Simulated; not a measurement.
# Run report: AlSiH₅S, molecular dynamics (part 1 of 3)

The run: molecular dynamics of AlSiH₅S. Method and program: RKS PBE-d3bjatm/6-31G*.

The geometry comes from this level: PBE0-D4/def2-TZVP. Figures and captions count atoms from 1; the log counts them from 0 in places.

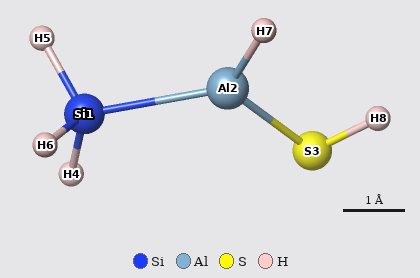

**Figure 1.** The structure as given in the input (ball-and-stick view, seen at a tilt; atoms are numbered from 1 in the order of the input). Sticks mark near contacts. Bond lengths as drawn: Al–H 1.59 Å, Al–S 2.19 Å, Al–Si 2.45 Å, H–S 1.34 Å and H–Si 1.49 Å.

### Summary

| quantity | value |
| --- | --- |
| outcome | finished |
| mean temperature over the second half | 120 K |
| trajectory | 50 steps, 25 fs |
| ensemble | nve |
| temperature in the input | 300 K |
| time step | 0.5 fs |
| potential energy (last step) | −25377.9358 eV |
| mean-field energy (last step) | −25377.7727 eV |
| dispersion energy (last step) | −0.1631 eV |
| SCF solution under orbital rotations (last step) | stable |
| largest force (length of the vector) (last step) | 1.126 eV/Å |
| dipole moment (last step) | 1.40 D |
| hardware | 2 threads of Arm Neoverse V2, 23 GiB of memory available, shared host |
| wall time | 46 s (CPU time 88 s) |
| peak memory | 0.37 GiB |

### Remarks

So short a trajectory is not equilibrated.

### Input file
```yaml
crystal:
  periodic: [false, false, false]
  atoms:
    - {symbol: Si, position_ang: [-0.986498, 1.184784, -0.127749]}
    - {symbol: Al, position_ang: [0.860799, -0.418721, -0.063015]}
    - {symbol: S, position_ang: [0.374700, -2.449101, 0.581674]}
    - {symbol: H, position_ang: [-2.261088, 0.583826, 0.353021]}
    - {symbol: H, position_ang: [-1.206670, 1.678588, -1.517446]}
    - {symbol: H, position_ang: [-0.688524, 2.373842, 0.721001]}
    - {symbol: H, position_ang: [2.366153, -0.108521, -0.450278]}
    - {symbol: H, position_ang: [1.633230, -2.901697, 0.446892]}
basis:
  gaussian: {orbitals: "6-31G*"}
hamiltonian: {xc: {name: PBE}, dispersion: d3bjatm}
md: {timestep: 0.5 fs, n_steps: 50, ensemble: nve, temperature: 300, initial_velocities: maxwell_boltzmann, seed: 660}
```

Command:
```bash
dft run in.yaml --threads 2 --pin off --events-out ev --progress --plain --max-ram 4352MiB
```

### What the program printed
```
Functional definition: PBE
  name "PBE"
  cite "Perdew, Burke & Ernzerhof, Phys. Rev. Lett. 77, 3865 (1996) doi:10.1103/PhysRevLett.77.3865"
  parent pbe
  parameter kappa = 0.804
  parameter beta = 0.06672455060314922
  exchange = pbe_x(kappa = kappa, mu = beta*pi^2/3)
  correlation = pbe_c(beta = beta)
848 factors; their error is unknown
mean field evaluation 1: about -25376.2158 eV, gradient 2.1e1 eV
mean field evaluation 2: about -25375.1651 eV, gradient 2.8e1 eV
mean field evaluation 4: about -25377.9031 eV, gradient 1.2e0 eV
mean field evaluation 8: about -25377.8544 eV, gradient 1.3e-1 eV
mean field -25377.85445155 eV, -932.6189493667 hartree, gradient 5.7e-5 eV, S^2 0.000000; 0 other end points of the search recorded, 0 dependent functions left out
the calculation of the forces begins
reference -25377.85449661 eV, -932.6189510229 hartree; 24, 24 occupied and 43, 43 virtual orbitals, 848 factors
md step     0: t =     0.00 fs  T =   300.0 K  F+E_penalty+E_count = -25378.01511564 eV  E_kin = 0.232668 eV  conserved = -25377.78244764 eV  (23 SCF iters)
these checks for a lower state are left out or cut short: starts, cluster_reference, orbital_swaps, neighbouring_geometries, increment
848 factors; their error is unknown
mean field evaluation 16: about -25377.9027 eV, gradient 5.5e-1 eV
mean field -25377.84984800 eV, -932.6187801897 hartree, gradient 1.8e-5 eV, S^2 0.000000; 0 other end points of the search recorded, 0 dependent functions left out
the calculation of the forces begins
reference -25377.84989310 eV, -932.6187818469 hartree; 24, 24 occupied and 43, 43 virtual orbitals, 848 factors
md step     1: t =     0.50 fs  T =   294.3 K  F+E_penalty+E_count = -25378.01058863 eV  E_kin = 0.228233 eV  conserved = -25377.78235573 eV  (26 SCF iters)
[... from here on the SCF iterations and repeated set-up lines of each step are left out, up to the last step ...]
md step     2: t =     1.00 fs  T =   280.7 K  F+E_penalty+E_count = -25377.99988843 eV  E_kin = 0.217721 eV  conserved = -25377.78216732 eV  (26 SCF iters)
md step     3: t =     1.50 fs  T =   263.1 K  F+E_penalty+E_count = -25377.98596207 eV  E_kin = 0.204020 eV  conserved = -25377.78194231 eV  (26 SCF iters)
md step     4: t =     2.00 fs  T =   245.7 K  F+E_penalty+E_count = -25377.97229527 eV  E_kin = 0.190538 eV  conserved = -25377.78175752 eV  (26 SCF iters)
md step     5: t =     2.50 fs  T =   232.2 K  F+E_penalty+E_count = -25377.96174474 eV  E_kin = 0.180071 eV  conserved = -25377.78167356 eV  (26 SCF iters)
md step     6: t =     3.00 fs  T =   224.2 K  F+E_penalty+E_count = -25377.95562430 eV  E_kin = 0.173919 eV  conserved = -25377.78170579 eV  (26 SCF iters)
md step     7: t =     3.50 fs  T =   221.3 K  F+E_penalty+E_count = -25377.95346122 eV  E_kin = 0.171640 eV  conserved = -25377.78182092 eV  (26 SCF iters)
md step     8: t =     4.00 fs  T =   221.2 K  F+E_penalty+E_count = -25377.95348461 eV  E_kin = 0.171526 eV  conserved = -25377.78195858 eV  (26 SCF iters)
md step     9: t =     4.50 fs  T =   221.1 K  F+E_penalty+E_count = -25377.95353042 eV  E_kin = 0.171468 eV  conserved = -25377.78206260 eV  (26 SCF iters)
md step    10: t =     5.00 fs  T =   218.9 K  F+E_penalty+E_count = -25377.95189802 eV  E_kin = 0.169793 eV  conserved = -25377.78210453 eV  (26 SCF iters)
md step    11: t =     5.50 fs  T =   213.7 K  F+E_penalty+E_count = -25377.94782018 eV  E_kin = 0.165735 eV  conserved = -25377.78208469 eV  (26 SCF iters)
md step    12: t =     6.00 fs  T =   205.6 K  F+E_penalty+E_count = -25377.94148601 eV  E_kin = 0.159463 eV  conserved = -25377.78202301 eV  (26 SCF iters)
md step    13: t =     6.50 fs  T =   195.7 K  F+E_penalty+E_count = -25377.93375062 eV  E_kin = 0.151803 eV  conserved = -25377.78194779 eV  (26 SCF iters)
md step    14: t =     7.00 fs  T =   185.5 K  F+E_penalty+E_count = -25377.92572531 eV  E_kin = 0.143843 eV  conserved = -25377.78188186 eV  (27 SCF iters)
md step    15: t =     7.50 fs  T =   176.1 K  F+E_penalty+E_count = -25377.91841981 eV  E_kin = 0.136580 eV  conserved = -25377.78183946 eV  (27 SCF iters)
md step    16: t =     8.00 fs  T =   168.5 K  F+E_penalty+E_count = -25377.91251162 eV  E_kin = 0.130686 eV  conserved = -25377.78182513 eV  (27 SCF iters)
md step    17: t =     8.50 fs  T =   163.0 K  F+E_penalty+E_count = -25377.90826027 eV  E_kin = 0.126424 eV  conserved = -25377.78183652 eV  (24 SCF iters)
md step    18: t =     9.00 fs  T =   159.5 K  F+E_penalty+E_count = -25377.90553473 eV  E_kin = 0.123669 eV  conserved = -25377.78186589 eV  (27 SCF iters)
md step    19: t =     9.50 fs  T =   157.3 K  F+E_penalty+E_count = -25377.90391427 eV  E_kin = 0.122008 eV  conserved = -25377.78190665 eV  (27 SCF iters)
md step    20: t =    10.00 fs  T =   155.8 K  F+E_penalty+E_count = -25377.90280170 eV  E_kin = 0.120851 eV  conserved = -25377.78195113 eV  (27 SCF iters)
md step    21: t =    10.50 fs  T =   154.1 K  F+E_penalty+E_count = -25377.90152966 eV  E_kin = 0.119534 eV  conserved = -25377.78199563 eV  (27 SCF iters)
md step    22: t =    11.00 fs  T =   151.4 K  F+E_penalty+E_count = -25377.89943324 eV  E_kin = 0.117396 eV  conserved = -25377.78203745 eV  (27 SCF iters)
md step    23: t =    11.50 fs  T =   146.8 K  F+E_penalty+E_count = -25377.89591364 eV  E_kin = 0.113843 eV  conserved = -25377.78207112 eV  (27 SCF iters)
md step    24: t =    12.00 fs  T =   139.8 K  F+E_penalty+E_count = -25377.89053497 eV  E_kin = 0.108449 eV  conserved = -25377.78208641 eV  (27 SCF iters)
md step    25: t =    12.50 fs  T =   130.4 K  F+E_penalty+E_count = -25377.88318768 eV  E_kin = 0.101119 eV  conserved = -25377.78206893 eV  (27 SCF iters)
md step    26: t =    13.00 fs  T =   119.0 K  F+E_penalty+E_count = -25377.87430355 eV  E_kin = 0.092298 eV  conserved = -25377.78200558 eV  (27 SCF iters)
md step    27: t =    13.50 fs  T =   107.2 K  F+E_penalty+E_count = -25377.86502382 eV  E_kin = 0.083126 eV  conserved = -25377.78189781 eV  (27 SCF iters)
md step    28: t =    14.00 fs  T =    97.2 K  F+E_penalty+E_count = -25377.85714180 eV  E_kin = 0.075371 eV  conserved = -25377.78177076 eV  (27 SCF iters)
md step    29: t =    14.50 fs  T =    91.6 K  F+E_penalty+E_count = -25377.85268430 eV  E_kin = 0.071012 eV  conserved = -25377.78167239 eV  (27 SCF iters)
md step    30: t =    15.00 fs  T =    92.2 K  F+E_penalty+E_count = -25377.85317230 eV  E_kin = 0.071519 eV  conserved = -25377.78165327 eV  (21 SCF iters)
md step    31: t =    15.50 fs  T =    99.4 K  F+E_penalty+E_count = -25377.85886133 eV  E_kin = 0.077123 eV  conserved = -25377.78173797 eV  (27 SCF iters)
md step    32: t =    16.00 fs  T =   111.5 K  F+E_penalty+E_count = -25377.86838403 eV  E_kin = 0.086477 eV  conserved = -25377.78190670 eV  (27 SCF iters)
md step    33: t =    16.50 fs  T =   125.0 K  F+E_penalty+E_count = -25377.87905849 eV  E_kin = 0.096956 eV  conserved = -25377.78210247 eV  (27 SCF iters)
md step    34: t =    17.00 fs  T =   136.0 K  F+E_penalty+E_count = -25377.88775702 eV  E_kin = 0.105498 eV  conserved = -25377.78225881 eV  (27 SCF iters)
md step    35: t =    17.50 fs  T =   141.3 K  F+E_penalty+E_count = -25377.89192724 eV  E_kin = 0.109598 eV  conserved = -25377.78232876 eV  (25 SCF iters)
md step    36: t =    18.00 fs  T =   139.3 K  F+E_penalty+E_count = -25377.89032919 eV  E_kin = 0.108030 eV  conserved = -25377.78229934 eV  (27 SCF iters)
md step    37: t =    18.50 fs  T =   130.3 K  F+E_penalty+E_count = -25377.88326638 eV  E_kin = 0.101078 eV  conserved = -25377.78218826 eV  (27 SCF iters)
md step    38: t =    19.00 fs  T =   116.5 K  F+E_penalty+E_count = -25377.87234960 eV  E_kin = 0.090321 eV  conserved = -25377.78202864 eV  (27 SCF iters)
md step    39: t =    19.50 fs  T =   100.7 K  F+E_penalty+E_count = -25377.85999248 eV  E_kin = 0.078135 eV  conserved = -25377.78185748 eV  (27 SCF iters)
md step    40: t =    20.00 fs  T =    86.6 K  F+E_penalty+E_count = -25377.84883686 eV  E_kin = 0.067131 eV  conserved = -25377.78170566 eV  (27 SCF iters)
md step    41: t =    20.50 fs  T =    76.9 K  F+E_penalty+E_count = -25377.84125345 eV  E_kin = 0.059657 eV  conserved = -25377.78159601 eV  (27 SCF iters)
md step    42: t =    21.00 fs  T =    74.1 K  F+E_penalty+E_count = -25377.83897249 eV  E_kin = 0.057431 eV  conserved = -25377.78154183 eV  (21 SCF iters)
md step    43: t =    21.50 fs  T =    79.1 K  F+E_penalty+E_count = -25377.84285678 eV  E_kin = 0.061308 eV  conserved = -25377.78154851 eV  (21 SCF iters)
md step    44: t =    22.00 fs  T =    91.8 K  F+E_penalty+E_count = -25377.85280048 eV  E_kin = 0.071185 eV  conserved = -25377.78161573 eV  (21 SCF iters)
md step    45: t =    22.50 fs  T =   110.9 K  F+E_penalty+E_count = -25377.86773485 eV  E_kin = 0.085998 eV  conserved = -25377.78173692 eV  (26 SCF iters)
md step    46: t =    23.00 fs  T =   133.9 K  F+E_penalty+E_count = -25377.88573826 eV  E_kin = 0.103839 eV  conserved = -25377.78189915 eV  (26 SCF iters)
md step    47: t =    23.50 fs  T =   157.5 K  F+E_penalty+E_count = -25377.90425410 eV  E_kin = 0.122172 eV  conserved = -25377.78208203 eV  (26 SCF iters)
md step    48: t =    24.00 fs  T =   178.2 K  F+E_penalty+E_count = -25377.92042886 eV  E_kin = 0.138172 eV  conserved = -25377.78225726 eV  (26 SCF iters)
md step    49: t =    24.50 fs  T =   192.4 K  F+E_penalty+E_count = -25377.93157257 eV  E_kin = 0.149183 eV  conserved = -25377.78238956 eV  (26 SCF iters)
these checks for a lower state are left out or cut short: starts, cluster_reference, orbital_swaps, neighbouring_geometries, increment
848 factors; their error is unknown
mean field -25377.77265182 eV, -932.6159432823 hartree, gradient 1.9e-5 eV, S^2 0.000000; 0 other end points of the search recorded, 0 dependent functions left out
the calculation of the forces begins
reference -25377.77269722 eV, -932.6159449509 hartree; 24, 24 occupied and 43, 43 virtual orbitals, 848 factors
848 factors; their error is unknown
mean field -25377.77265182 eV, -932.6159432823 hartree, gradient 1.9e-5 eV, S^2 0.000000; 1 other end points of the search recorded, 0 dependent functions left out
the calculation of the forces begins
reference -25377.77269722 eV, -932.6159449509 hartree; 24, 24 occupied and 43, 43 virtual orbitals, 848 factors
md step    50: t =    25.00 fs  T =   197.6 K  F+E_penalty+E_count = -25377.93571627 eV  E_kin = 0.153274 eV  conserved = -25377.78244200 eV  (25 SCF iters)
```

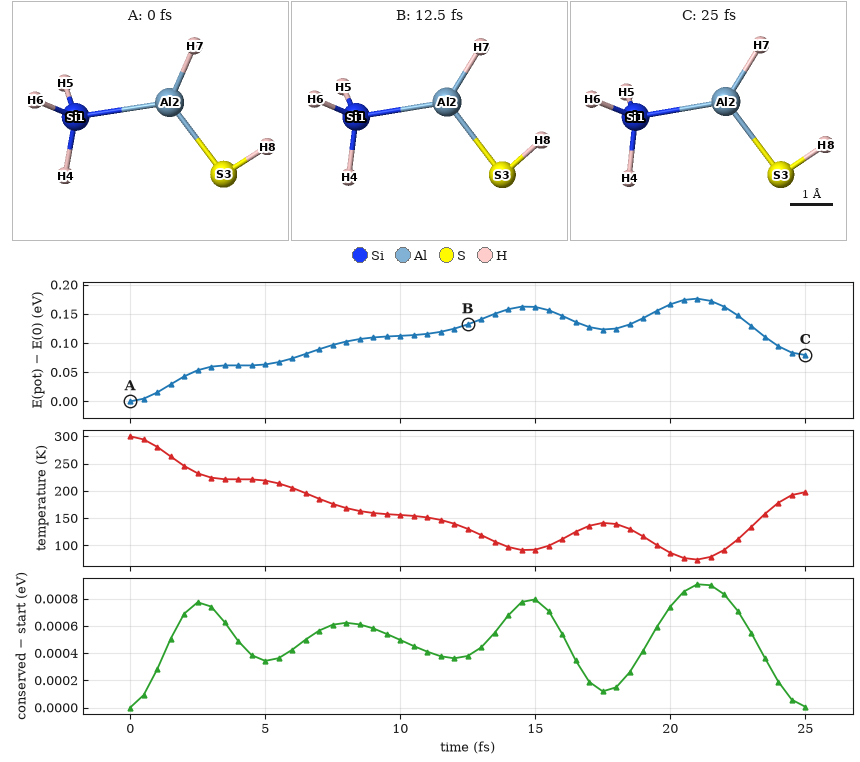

**Figure 2.** Frames of the molecular dynamics (ball-and-stick, seen at a tilt) above the curves, on which the letters mark them. The trajectory kept here has 51 frames over 25 fs. The temperature starts at 300 K, ranges from 74 to 300 K and averages 120 K over the second half. The potential energy ends 0.079 eV above its first value. The conserved quantity stays within 0.00091 eV. After an unweighted best fit of the last frame on the first, the root-mean-square displacement is 0.11 Å.

```
Total energy: -25377.93576168 eV, -932.6219374590 hartree
Atom 0 at    -0.963647     1.141924    -0.133162 Å, force    -0.657137    -0.010839     0.361227 eV/Å
Atom 1 at     0.877987    -0.364929    -0.030998 Å, force     0.648766    -0.769119    -0.505981 eV/Å
Atom 2 at     0.345038    -2.440771     0.570330 Å, force     0.121973     0.205779     0.064143 eV/Å
Atom 3 at    -2.150726     0.450720     0.503087 Å, force     0.111381     0.086575    -0.038261 eV/Å
Atom 4 at    -1.384984     1.463052    -1.527839 Å, force     0.061030     0.118517    -0.203590 eV/Å
Atom 5 at    -0.735711     2.396762     0.636325 Å, force     0.012137     0.277705     0.024837 eV/Å
Atom 6 at     2.358154    -0.298420    -0.715507 Å, force    -0.244964     0.149484     0.282454 eV/Å
Atom 7 at     1.603007    -2.896716     0.311734 Å, force    -0.053185    -0.058102     0.015171 eV/Å
Dipole moment:     0.226981     0.181380    -0.019198 e Å
```

### Trajectory as extended XYZ (Å, eV, eV/Å), 51 frames, from step=0 to step=50
```
8
Properties=species:S:1:pos:R:3:forces:R:3 step=0 time_fs=0.0 energy=-25378.01512 temperature=300.0
Si   -0.9865    1.1848   -0.1277    0.1868  -0.1777   0.0117
Al    0.8608   -0.4187   -0.0630   -0.1709   0.2726  -0.0386
S     0.3747   -2.4491    0.5817   -0.4319  -0.1265   0.1224
H    -2.2611    0.5838    0.3530   -0.2151  -0.0793   0.0738
H    -1.2067    1.6786   -1.5174   -0.0495   0.0943  -0.2169
H    -0.6885    2.3738    0.7210    0.0313   0.2014   0.1300
H     2.3662   -0.1085   -0.4503    0.2371   0.0099  -0.0509
H     1.6332   -2.9017    0.4469    0.4122  -0.1947  -0.0314
8
Properties=species:S:1:pos:R:3:forces:R:3 step=1 time_fs=0.5 energy=-25378.01059 temperature=294.3
Si   -0.9856    1.1828   -0.1281    0.1726   0.0285  -0.0136
Al    0.8607   -0.4170   -0.0617   -0.1256   0.2466  -0.0631
S     0.3742   -2.4492    0.5813   -0.7532   0.0179   0.1571
H    -2.2572    0.5778    0.3601   -0.1966  -0.0621   0.0581
H    -1.2100    1.6826   -1.5244   -0.0328   0.0319  -0.0739
H    -0.6863    2.3827    0.7227   -0.0058   0.0588   0.0350
H     2.3681   -0.1169   -0.4627    0.1922   0.0059  -0.0327
H     1.6241   -2.8859    0.4433    0.7491  -0.3275  -0.0669
8
Properties=species:S:1:pos:R:3:forces:R:3 step=2 time_fs=1.0 energy=-25377.99989 temperature=280.7
Si   -0.9847    1.1808   -0.1284    0.1481   0.2271  -0.0367
Al    0.8605   -0.4153   -0.0605   -0.0723   0.2202  -0.0901
S     0.3736   -2.4493    0.5810   -1.0393   0.1438   0.1901
H    -2.2537    0.5717    0.3673   -0.1698  -0.0409   0.0390
H    -1.2135    1.6867   -1.5316   -0.0157  -0.0300   0.0666
H    -0.6840    2.3917    0.7245   -0.0417  -0.0803  -0.0564
H     2.3706   -0.1252   -0.4752    0.1401   0.0016  -0.0119
H     1.6168   -2.8709    0.4396    1.0507  -0.4414  -0.1007
```
